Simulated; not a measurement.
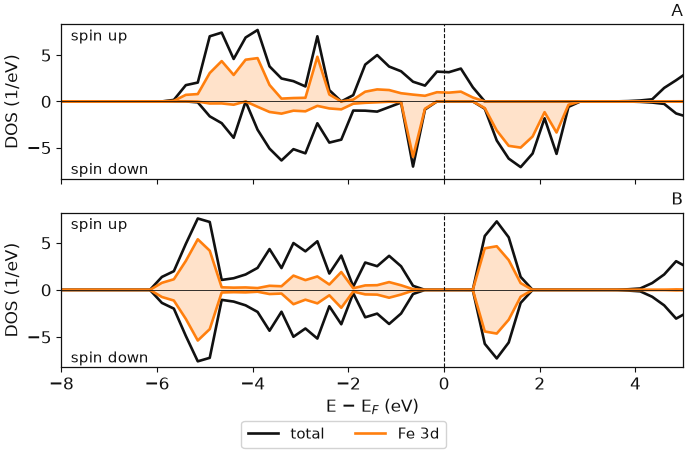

Spin-resolved densities of states of KFeS2, space group C2/c (No. 15), 8 atoms in the cell, in two magnetic states on the same cell (spin down negative; each from its own Fermi level). DFT with r2SCAN, PAW plane waves, spin-polarised, 3×3×4 k mesh.

Q: Which panel is which state: antiferromagnetic and ferromagnetic?

A: A is ferromagnetic (net moment 6.0 μB, local moments 6.4 μB in all, half-metal); B is antiferromagnetic (net moment 0.0 μB, local moments 7.4 μB in all, gap 1.24 eV). Unequal spin channels mark a net moment; equal ones mean that moments cancel or are absent.

Q: Which of these states is lowest in energy?

A: The antiferromagnetic one; the ferromagnetic state lies 138 meV an atom higher. Other orders weren't compared here.

Run times: of two timed runs behind this (inputs of 8 atoms), the shorter took 2.1 min of wall time and the longer 3.8 min, on one thread (processor not recorded). The program was a development build.
